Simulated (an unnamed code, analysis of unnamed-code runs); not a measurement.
# V_F in KAuF4 (I4/mcm), charge 0

How does the lattice of KAuF4 (I4/mcm) respond to V_F at charge 0, and which states lie at the filling edge? The model is a cell of 48 host atoms with 1 F taken out.

Main program and level: unnamed code; plane-wave PAW DFT, LDA; relaxation and single points of a defect supercell.

**1. The starting structure**

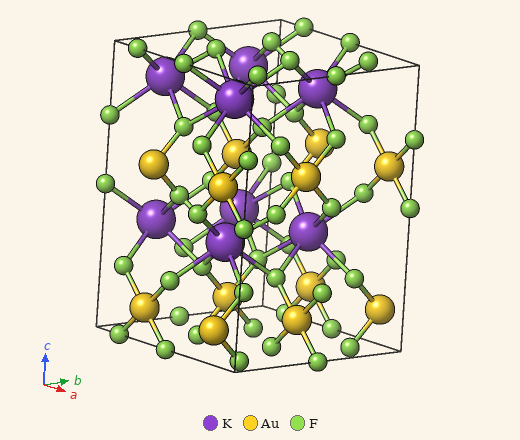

The starting structure, seen slightly off an axis (potassium purple, gold yellow, fluorine green). Bonds to atoms that aren't drawn are left out. Some periodic images of atoms are drawn too.

The cell holds 47 atoms: 8 K, 8 Au and 31 F. Cell: a = 8.199 Å, b = 8.199 Å, c = 11.128 Å, α = 90.0°, β = 90.0°, γ = 90.0°. It derives from KAuF4 (space group I4/mcm). Nearest the centre at fractional (0.417, 0.250, 0.380): Au9 at 1.91 Å, K3 at 2.60 Å, K8 at 2.60 Å, F32 at 2.67 Å, F21 at 2.74 Å, Au15 at 3.04 Å, F45 at 3.05 Å, F29 at 3.05 Å.

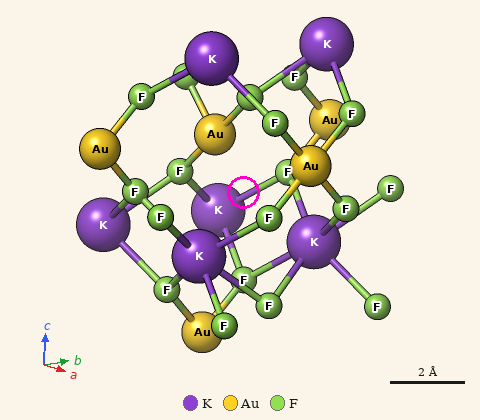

The atoms within 5 Å of the centre. A ring marks the centre wherever it is empty.

The host's dielectric constants go in as inputs: (2.29, 2.29, 2.43) for the electrons alone, (4.58, 4.58, 4.68) with the ions, from a response run on this crystal (DFPT, PBEsol) at that run's own cell.

The cell's shortest repeat is 8.2 Å.

The run is spin-polarised, with the moment locked to 1 μB.

**2. Relaxing the atoms, LDA**

Each atom starts 0.05 Å or so off its site in a random direction: a symmetric start keeps its symmetry, and would miss off-centre moves and Jahn–Teller distortions. Forces are taken at the zone centre alone. The electron count is odd, so at least one spin is unpaired; this run locks the moment at 1 μB.

The input, q0_M1.relax_smeared/input.yaml:

```yaml
crystal:
  lattice:
    - [5.79739846, 5.79739846, 0.0]
    - [-5.79739846, 5.79739846, 0.0]
    - [0.0, 0.0, 11.12776289]
  atoms:
    - { symbol: K, position: [0.0, 0.0, 0.75] }
    - { symbol: K, position: [0.0, 0.5, 0.25] }
    - { symbol: K, position: [0.5, 0.0, 0.25] }
    - { symbol: K, position: [0.5, 0.5, 0.75] }
    - { symbol: K, position: [0.0, 0.0, 0.25] }
    - { symbol: K, position: [0.0, 0.5, 0.75] }
    - { symbol: K, position: [0.5, 0.0, 0.75] }
    - { symbol: K, position: [0.5, 0.5, 0.25] }
    - { symbol: Au, position: [0.25, 0.25, 0.5] }
    - { symbol: Au, position: [0.25, 0.75, 0.0] }
    - { symbol: Au, position: [0.75, 0.25, 0.0] }
    - { symbol: Au, position: [0.75, 0.75, 0.5] }
    - { symbol: Au, position: [0.25, 0.25, 0.0] }
    - { symbol: Au, position: [0.25, 0.75, 0.5] }
    - { symbol: Au, position: [0.75, 0.25, 0.5] }
    - { symbol: Au, position: [0.75, 0.75, 0.0] }
    - { symbol: F, position: [0.08290229, 0.25, 0.62009987] }
    - { symbol: F, position: [0.08290229, 0.75, 0.12009987] }
    - { symbol: F, position: [0.58290229, 0.25, 0.12009987] }
    - { symbol: F, position: [0.58290229, 0.75, 0.62009987] }
    - { symbol: F, position: [0.08290229, 0.25, 0.37990013] }
    - { symbol: F, position: [0.08290229, 0.75, 0.87990013] }
    - { symbol: F, position: [0.58290229, 0.25, 0.87990013] }
    - { symbol: F, position: [0.58290229, 0.75, 0.37990013] }
    - { symbol: F, position: [0.41709771, 0.25, 0.37990013] }
    - { symbol: F, position: [0.41709771, 0.75, 0.87990013] }
    - { symbol: F, position: [0.91709771, 0.25, 0.87990013] }
    - { symbol: F, position: [0.91709771, 0.75, 0.37990013] }
    - { symbol: F, position: [0.25, 0.41709771, 0.87990013] }
    - { symbol: F, position: [0.25, 0.91709771, 0.37990013] }
    - { symbol: F, position: [0.75, 0.41709771, 0.37990013] }
    - { symbol: F, position: [0.75, 0.91709771, 0.87990013] }
    - { symbol: F, position: [0.41709771, 0.25, 0.62009987] }
    - { symbol: F, position: [0.41709771, 0.75, 0.12009987] }
    - { symbol: F, position: [0.91709771, 0.25, 0.12009987] }
    - { symbol: F, position: [0.91709771, 0.75, 0.62009987] }
    - { symbol: F, position: [0.25, 0.41709771, 0.12009987] }
    - { symbol: F, position: [0.25, 0.91709771, 0.62009987] }
    - { symbol: F, position: [0.75, 0.41709771, 0.62009987] }
    - { symbol: F, position: [0.75, 0.91709771, 0.12009987] }
    - { symbol: F, position: [0.25, 0.08290229, 0.12009987] }
    - { symbol: F, position: [0.25, 0.58290229, 0.62009987] }
    - { symbol: F, position: [0.75, 0.08290229, 0.62009987] }
    - { symbol: F, position: [0.75, 0.58290229, 0.12009987] }
    - { symbol: F, position: [0.25, 0.08290229, 0.87990013] }
    - { symbol: F, position: [0.25, 0.58290229, 0.37990013] }
    - { symbol: F, position: [0.75, 0.08290229, 0.37990013] }
    - { symbol: F, position: [0.75, 0.58290229, 0.87990013] }
  supercell: [1, 1, 1]
  defects: [{ vacancy: 24 }]
basis:
  ecutwfc: 420
  xc_grid: 2
hamiltonian:
  xc: lda
kpoints:
  mp_grid: { grid: [1, 1, 1] }
magnetization:
  spin_polarized: true
  initial_magnetization: 1
  spin_locking: { lock_magnetization: hard }
scf:
  occupations: { method: fermi_dirac, width: 0.01 }
  max_iter: 100
output:
  forces: true
  charged_corrections: { epsilon: [2.29, 2.29, 2.43], static_epsilon: [4.58, 4.58, 4.68] }
relax:
  f_tol: 0.01
  max_steps: 80
  random_displacement: { amplitude: 0.05, seed: 7 }
checkpoint:
  write: "../q0_M1.relax_smeared.run"
  compress: false
  write_wavefunctions: true
  write_every: 100000
```

The run is started by

```console
dft run input.yaml --threads 4 --pin off --max-ram 7536MiB --backend cpu --events-out ev --progress --plain --runs-dir out
```

Numbers of over 12 decimals in the logs are rounded to 6 here.

What it wrote:

```text
[... repeated set-up lines and file paths are left out, and long positions are rounded to six places ...]
Engine: dft, aarch64-unknown-linux-gnu
Pseudopotentials: kind: paw
Pseudopotential: K, paw, valence charge 9, recommended cutoff 420 eV (normal), K.paw
Pseudopotential: Au, paw, valence charge 19, recommended cutoff 420 eV (normal), Au.paw
Pseudopotential: F, paw, valence charge 7, recommended cutoff 420 eV (normal), F.paw
Functional definition: SPW92
  exchange = slater_x
  correlation = pw_c
Crystal: 47 atoms, lattice volume = 748.004 Å³
Basis set: ecut = 420 eV, 14613 PW (Γ), exchange–correlation on 120×120×150 points (8 copies of the dense FFT grid, shifted against one another)
Bands: 268, of which v1, the nominal top of the filled ones, is band 221 counted from 1 (220 counted from 0)
Symmetry: 1 space group operations
k-points: 1
Non-local potential: K, projectors of the file, l = 0: 3, l = 1: 2, l = 2: 2
Non-local potential: Au, projectors of the file, l = 0: 3, l = 1: 2, l = 2: 2, l = 3: 1
Non-local potential: F, projectors of the file, l = 0: 2, l = 1: 2, l = 2: 1
PAW form: soft (Blöchl's): semilocal exchange-correlation on the pseudo side does not see the compensation charge
PAW frozen core: K, regenerated for the run's functional, and the local potential with it (the file was generated under x = pbe(κ = 0.804, μ = 0.219515), c = pbe(β = 0.066725))
PAW frozen core: Au, regenerated for the run's functional, and the local potential with it (the file was generated under x = pbe(κ = 0.804, μ = 0.219515), c = pbe(β = 0.066725))
PAW frozen core: F, regenerated for the run's functional, and the local potential with it (the file was generated under x = pbe(κ = 0.804, μ = 0.219515), c = pbe(β = 0.066725))
PAW one-centre angular grid: K, 110 points (default); XC on 64 Gauss nodes
PAW one-centre angular grid: Au, 590 points (default); XC on 64 Gauss nodes
PAW one-centre angular grid: F, 110 points (default); XC on 64 Gauss nodes
Initial density: superposition of atomic densities (chi_scale 0.1, normalization cell, long waves kept (reshape's long-wave potential 0.29 eV rms))
Starting moments: Σ|m| = 1 μB on 47 of 47 sites
Initial wavefunctions: pseudopotential atomic-orbital guess
Functional: x = slater, c = lda
SCF iter   1: F=—  HF=-139527.926983 eV  |F-HF|=—  |Δ(HF+E_count)|=         —  Δρ=6.37e-2 (↑6.29e-2 ↓6.37e-2)  dr2=1.09e2  dr2_m=2.05e-1  M=1.000 μB ∫|m|=1.081 μB  β_m=0.30  ethr=3.10e-3  ⟨swp⟩=7.0  Hψ=2170  notcnv=0  defer=44
preconditioner: auto → Resta (q_TF=auto, 2.498 Å⁻¹)  ε∞=4.6  [insulator: Δε(μ)=0.068 eV  Ē_g=13.544 eV  σ=0.010 eV  W_gap=0.93  n_scr=212 (ndim 8)  ℏωp=25.8 eV  f_vac=0.116  D(μ)=6.31/eV (n_scr^D=28)  ε∞_Penn≈4.6]
spin=Collinear: Resta preconditioning applied to the charge; magnetization (m = ρ↑ − ρ↓) channel mixes plain (no charge-response kernel on spin).
SCF iter   2: F=—  HF=-139504.610972 eV  |F-HF|=—  |Δ(HF+E_count)|=    2.33e1  Δρ=3.42e-2 (↑3.18e-2 ↓3.42e-2)  dr2=3.22e1  dr2_m=3.54e-1  M=1.000 μB ∫|m|=1.085 μB  β_m=0.42  ethr=3.10e-3  ⟨swp⟩=3.0  Hψ=1010  notcnv=0  defer=78
SCF iter   3: F=—  HF=-139494.086983 eV  |F-HF|=—  |Δ(HF+E_count)|=    1.05e1  Δρ=1.44e-2 (↑1.43e-2 ↓1.44e-2)  dr2=8.39e0  dr2_m=6.57e-2  M=1.000 μB ∫|m|=1.063 μB  β_m=0.54  ethr=3.10e-3  ⟨swp⟩=2.5  Hψ=941  notcnv=0  defer=78
SCF iter   4: F=—  HF=-139490.571130 eV  |F-HF|=—  |Δ(HF+E_count)|=    3.52e0  Δρ=6.33e-3 (↑5.47e-3 ↓6.33e-3)  dr2=1.38e0  dr2_m=6.42e-3  M=1.000 μB ∫|m|=1.063 μB  β_m=0.57  ethr=1.90e-3  ⟨swp⟩=2.5  Hψ=938  notcnv=0  defer=79
SCF iter   5: F=—  HF=-139490.087354 eV  |F-HF|=—  |Δ(HF+E_count)|=   4.84e-1  Δρ=3.32e-3 (↑2.95e-3 ↓3.32e-3)  dr2=3.43e-1  dr2_m=2.27e-3  M=1.000 μB ∫|m|=1.058 μB  β_m=0.70  ethr=3.12e-4  ⟨swp⟩=2.5  Hψ=871  notcnv=0  defer=80
SCF iter   6: F=—  HF=-139489.971037 eV  |F-HF|=—  |Δ(HF+E_count)|=   1.16e-1  Δρ=1.27e-3 (↑1.12e-3 ↓1.27e-3)  dr2=4.08e-2  dr2_m=4.38e-4  M=1.000 μB ∫|m|=1.057 μB  β_m=0.67  ethr=7.77e-5  ⟨swp⟩=2.5  Hψ=856  notcnv=0  defer=80
SCF iter   7: F=—  HF=-139489.964452 eV  |F-HF|=—  |Δ(HF+E_count)|=   6.59e-3  Δρ=4.49e-4 (↑3.97e-4 ↓4.49e-4)  dr2=5.14e-3  dr2_m=9.04e-5  M=1.000 μB ∫|m|=1.055 μB  β_m=0.79  ethr=9.25e-6  ⟨swp⟩=2.5  Hψ=936  notcnv=0  defer=80
SCF iter   8: F=—  HF=-139489.965156 eV  |F-HF|=—  |Δ(HF+E_count)|=   7.04e-4  Δρ=2.06e-4 (↑1.86e-4 ↓2.06e-4)  dr2=1.32e-3  dr2_m=1.08e-5  M=1.000 μB ∫|m|=1.054 μB  β_m=0.74  ethr=1.17e-6  ⟨swp⟩=2.0  Hψ=796  notcnv=0  defer=80
SCF iter   9: F=—  HF=-139489.965684 eV  |F-HF|=—  |Δ(HF+E_count)|=   5.28e-4  Δρ=9.38e-5 (↑8.06e-5 ↓9.38e-5)  dr2=3.57e-4  dr2_m=4.03e-6  M=1.000 μB ∫|m|=1.053 μB  β_m=0.78  ethr=3.00e-7  ⟨swp⟩=2.0  Hψ=818  notcnv=0  defer=80
SCF iter  10: F=—  HF=-139489.965644 eV  |F-HF|=—  |Δ(HF+E_count)|=   3.93e-5  Δρ=6.22e-5 (↑6.03e-5 ↓6.22e-5)  dr2=1.12e-4  dr2_m=6.05e-7  M=1.000 μB ∫|m|=1.053 μB  β_m=0.73  ethr=8.10e-8  ⟨swp⟩=2.0  Hψ=815  notcnv=0  defer=80
SCF iter  11: F=—  HF=-139489.965620 eV  |F-HF|=—  |Δ(HF+E_count)|=   2.43e-5  Δρ=2.25e-5 (↑2.25e-5 ↓2.24e-5)  dr2=2.25e-5  dr2_m=2.41e-8  M=1.000 μB ∫|m|=1.053 μB  β_m=0.75  ethr=2.53e-8  ⟨swp⟩=2.0  Hψ=805  notcnv=0  defer=80
SCF iter  12: F=—  HF=-139489.965615 eV  |F-HF|=—  |Δ(HF+E_count)|=   4.71e-6  Δρ=1.32e-5 (↑1.28e-5 ↓1.32e-5)  dr2=4.79e-6  dr2_m=7.41e-9  M=1.000 μB ∫|m|=1.053 μB  β_m=0.70  ethr=5.11e-9  ⟨swp⟩=2.0  Hψ=811  notcnv=0  defer=80
SCF iter  13: F=-139489.965615 eV  HF=-139489.965615 eV  |F-HF|=1.07e-7  |Δ(HF+E_count)|=   8.53e-7  Δρ=5.00e-6 (↑5.00e-6 ↓4.91e-6)  dr2=7.33e-7  dr2_m=2.87e-9  M=1.000 μB ∫|m|=1.053 μB  ethr=5.67e-10  ⟨swp⟩=3.0  Hψ=1420  notcnv=0
SCF 1 converged in 13 iterations: F = -139489.965615 eV  dr2 = 7.33e-7
  greatest PAW one-centre occupation: 1.003 electrons in one spin orbital (limit 2), on the Au atom at site 9 (counted from 0), in its partial waves of l = 0
relax step   1: F+E_penalty+E_count = -139489.96561452 eV  Δ(F+E_penalty+E_count) = +0.000e0 eV  max|allowed force component| = 3.020e0 eV/Å  Δτ_max = 0.0000 Å  (13 SCF iters, dr2 threshold 2.50e-6 eV, accepted)
[... the SCF cycles and remarks between the steps are left out from here to the last step ...]
relax step   2: F+E_penalty+E_count = -139490.86576090 eV  Δ(F+E_penalty+E_count) = -9.001e-1 eV  max|allowed force component| = 7.831e-1 eV/Å  Δτ_max = 0.0979 Å  (7 SCF iters, dr2 threshold 1.00e-4 eV, accepted)
relax step   3: F+E_penalty+E_count = -139490.92780330 eV  Δ(F+E_penalty+E_count) = -6.204e-2 eV  max|allowed force component| = 1.848e-1 eV/Å  Δτ_max = 0.2000 Å  (7 SCF iters, dr2 threshold 3.83e-5 eV, accepted)
relax step   4: F+E_penalty+E_count = -139490.93884955 eV  Δ(F+E_penalty+E_count) = -1.105e-2 eV  max|allowed force component| = 1.144e-1 eV/Å  Δτ_max = 0.2000 Å  (9 SCF iters, dr2 threshold 2.13e-6 eV, accepted)
relax step   5: F+E_penalty+E_count = -139490.95571709 eV  Δ(F+E_penalty+E_count) = -1.687e-2 eV  max|allowed force component| = 2.171e-2 eV/Å  Δτ_max = 0.0942 Å  (9 SCF iters, dr2 threshold 8.18e-7 eV, accepted)
relax step   6: F+E_penalty+E_count = -139490.95637031 eV  Δ(F+E_penalty+E_count) = -6.532e-4 eV  max|allowed force component| = 7.825e-3 eV/Å  Δτ_max = 0.0204 Å  (7 SCF iters, accepted)
SCF iter   1: F=—  HF=-139490.956402 eV  |F-HF|=—  |Δ(HF+E_count)|=         —  Δρ=6.27e-4 (↑5.85e-4 ↓6.27e-4)  dr2=2.55e-3  dr2_m=8.65e-5  M=1.000 μB ∫|m|=1.050 μB  β_m=0.30  ethr=5.27e-6  ⟨swp⟩=4.0  Hψ=1232  notcnv=0  defer=80
SCF iter   2: F=—  HF=-139490.955909 eV  |F-HF|=—  |Δ(HF+E_count)|=   4.93e-4  Δρ=4.21e-4 (↑3.92e-4 ↓4.21e-4)  dr2=1.05e-3  dr2_m=4.39e-5  M=1.000 μB ∫|m|=1.050 μB  β_m=0.56  ethr=5.79e-7  ⟨swp⟩=1.0  Hψ=618  notcnv=0  defer=80
SCF iter   3: F=—  HF=-139490.955674 eV  |F-HF|=—  |Δ(HF+E_count)|=   2.35e-4  Δρ=8.27e-5 (↑7.58e-5 ↓8.27e-5)  dr2=8.48e-5  dr2_m=1.66e-6  M=1.000 μB ∫|m|=1.050 μB  β_m=0.52  ethr=2.37e-7  ⟨swp⟩=2.0  Hψ=801  notcnv=0  defer=80
SCF iter   4: F=—  HF=-139490.956520 eV  |F-HF|=—  |Δ(HF+E_count)|=   8.46e-4  Δρ=2.67e-5 (↑2.50e-5 ↓2.67e-5)  dr2=6.10e-6  dr2_m=2.42e-7  M=1.000 μB ∫|m|=1.050 μB  β_m=0.71  ethr=1.92e-8  ⟨swp⟩=2.0  Hψ=817  notcnv=0  defer=80
SCF iter   5: F=—  HF=-139490.956520 eV  |F-HF|=—  |Δ(HF+E_count)|=   7.81e-8  Δρ=4.72e-6 (↑4.72e-6 ↓4.65e-6)  dr2=5.08e-7  dr2_m=7.17e-10  M=1.000 μB ∫|m|=1.050 μB  β_m=0.71  ethr=1.38e-9  ⟨swp⟩=2.0  Hψ=821  notcnv=0  defer=80
SCF iter   6: F=—  HF=-139490.956520 eV  |F-HF|=—  |Δ(HF+E_count)|=   4.81e-8  Δρ=2.93e-6 (↑2.33e-6 ↓2.93e-6)  dr2=1.63e-7  dr2_m=2.92e-9  M=1.000 μB ∫|m|=1.050 μB  β_m=0.70  ethr=2.27e-11  ⟨swp⟩=4.0  Hψ=1586  notcnv=0
SCF iter   7: F=-139490.956520 eV  HF=-139490.956520 eV  |F-HF|=7.01e-9  |Δ(HF+E_count)|=   1.69e-8  Δρ=9.10e-7 (↑8.87e-7 ↓9.10e-7)  dr2=2.34e-8  dr2_m=9.29e-11  M=1.000 μB ∫|m|=1.050 μB  ethr=2.27e-11  ⟨swp⟩=3.0  Hψ=1326  notcnv=0
SCF 7 converged in 7 iterations: F = -139490.956520 eV  dr2 = 2.34e-8
relax step   7: F+E_penalty+E_count = -139490.95651985 eV  Δ(F+E_penalty+E_count) = -1.495e-4 eV  max|allowed force component| = 4.969e-3 eV/Å  Δτ_max = 0.0128 Å  (7 SCF iters, accepted)
NSCF: frozen V_eff on 1 k-points
the band table was solved once a step of the walk had ended and its energy, with any forces and stress, was formed, with the checks that follow a solve (2046 applications of the Hamiltonian). They found nothing against the state; [...]
SCF converged after 7 iterations
Stability checked in part: among states of this total moment the steps that led to this state did not find it unstable. No probe was made; neither looks for a lower state of another moment (fixed_total_moment; see scf.lower_state_search)
Magnetization: 1.0000 μB (221.0000 up, 220.0000 down)
Absolute magnetization: 1.0456 μB (∫|ρ↑−ρ↓|, with the PAW one-centre terms)
Spin contamination: 0.0010 ħ² per cell (⟨S²⟩ above its minimum at these occupations)
Per-site moments (μB) at R_I (Å): [(0.000764347, 1.040422), (0.000209682, 1.046500), (0.000414717, 1.055699), [... 44 left out ...]
Free energy (F): -139490.956520 eV
Harris-Foulkes:  -139490.956520 eV  (|F-HF|=7.01e-9)
Internal energy: -139490.956520 eV  (E = F + TS)
E sigma→0 (E₀):  -139490.956520 eV
Fermi energy:    4.628202 (↑ 5.019650, ↓ 4.381589) eV
--- Per-component energies (eV) ---
  E_band       = -5801.060756
  E_kinetic    = 13178.596619
  E_local      = -48961.238583  (includes V_loc(G=0)·N_el)
  E_nonlocal   = 3124.499613
  E_hartree    = 19343.483741
  E_xc         = -5269.614438
  E_vxc        = -6604.731713  (∫ρ·V_xc dr)
  E_paw        = -87120.567770  (= ΣΔE_a)
  E_vpaw       = -5225.221725  (= ΣTr[D̂ρ^β])
  E_aug_tail   = 0.067369  (compensation charges beyond the density's cutoff)
  E_ewald      = -33795.935615
  E_core_change = 9.752544  (= ΣΔE_core)
  E_smearing   = -0.000000  (= −TS)
  E_closure    = -0.000000  (closes the sum)
  Σ components = -139490.956520   (vs F -139490.956520, Δ=0.00e0)
--- Forces (eV/Å), atoms counted from 1 ---
  atom   1  K     -0.00141798     0.00179560     0.00021075
  atom   2  K     -0.00036895     0.00002470     0.00035317
  atom   3  K     -0.00002336    -0.00159507     0.00007648
  [... 4 atoms left out ...]
  atom   8  K     -0.00123427    -0.00015670     0.00032161
  atom   9  Au     0.00190685     0.00188352     0.00301039
  [... 5 atoms left out ...]
  atom  15  Au     0.00087711     0.00112169     0.00327602
  [... 5 atoms left out ...]
  atom  21  F     -0.00304629    -0.00335119    -0.00496871
  [... 7 atoms left out ...]
  atom  29  F      0.00000666    -0.00010645    -0.00065762
  atom  30  F     -0.00349384     0.00288689    -0.00338719
  [... 1 atom left out ...]
  atom  32  F     -0.00052671    -0.00052594    -0.00086692
  [... 12 atoms left out ...]
  atom  45  F     -0.00057469     0.00027719    -0.00044890
  atom  46  F      0.00291408    -0.00354167    -0.00298462
  [... 1 atom left out ...]
  max |Σ_I F_I| component: 4.55e-5 eV/Å
--- Band table (eV) ---
  k-point 0 ↑: bands = ["-101.7392", "-101.7327", "-101.7237", "-101.7127", [... 260 left out ...] "14.4434", "14.5031", "14.5525", "14.6699"]
  k-point 0 ↓: bands = ["-101.7391", "-101.7324", "-101.7237", "-101.7118", [... 260 left out ...] "14.4608", "14.5183", "14.5668", "14.6750"]
--- Relaxed structure (7 steps of the walk, 7 accepted, 0 SCFs on fresh bases) ---
  F+E_penalty+E_count = -139490.95651985 eV   max|allowed force component| = 4.969e-3 eV/Å
  atoms:
    - { symbol: K, position: [9.719828189946628e-6, 0.000960, 0.750095] }
    - { symbol: K, position: [3.647614227364482e-5, 0.499245, 0.252827] }
    - { symbol: K, position: [0.504960, -0.008908, 0.245130] }
    [... 4 atoms left out ...]
    - { symbol: K, position: [0.504969, 0.507062, 0.245187] }
    - { symbol: Au, position: [0.245528, 0.249071, 0.496404] }
    [... 5 atoms left out ...]
    - { symbol: Au, position: [0.749044, 0.249052, 0.500993] }
    [... 5 atoms left out ...]
    - { symbol: F, position: [0.074163, 0.249018, 0.375321] }
    [... 7 atoms left out ...]
    - { symbol: F, position: [0.259501, 0.916950, 0.377780] }
    - { symbol: F, position: [0.742161, 0.415975, 0.380410] }
    [... 1 atom left out ...]
    - { symbol: F, position: [0.428447, 0.249115, 0.608241] }
    [... 12 atoms left out ...]
    - { symbol: F, position: [0.259532, 0.580746, 0.378042] }
    - { symbol: F, position: [0.742146, 0.082340, 0.380254] }
    [... 1 atom left out ...]
```

Wall time 66 s (4 threads of Arm Neoverse V1, shared host); peak memory 1.4 GiB.

(Continued in part 2 of 2.)

[Logs are printed without paths, hosts, clocks, repeated set-up lines and the standing remarks that a program may print on its own settings, such as how far it seeks lower states.]

[Hosts, paths, dates, database ids (printed as entryN), source tags and the programs' standing remarks are cut or masked in the printed files.]

[A defect's name tells the site on which it was built; relaxed atoms can leave that site.]

[For some hosts the program warned that the k-mesh of the response run may be too coarse for force constants and the static dielectric constant; such warnings are not shown here.]
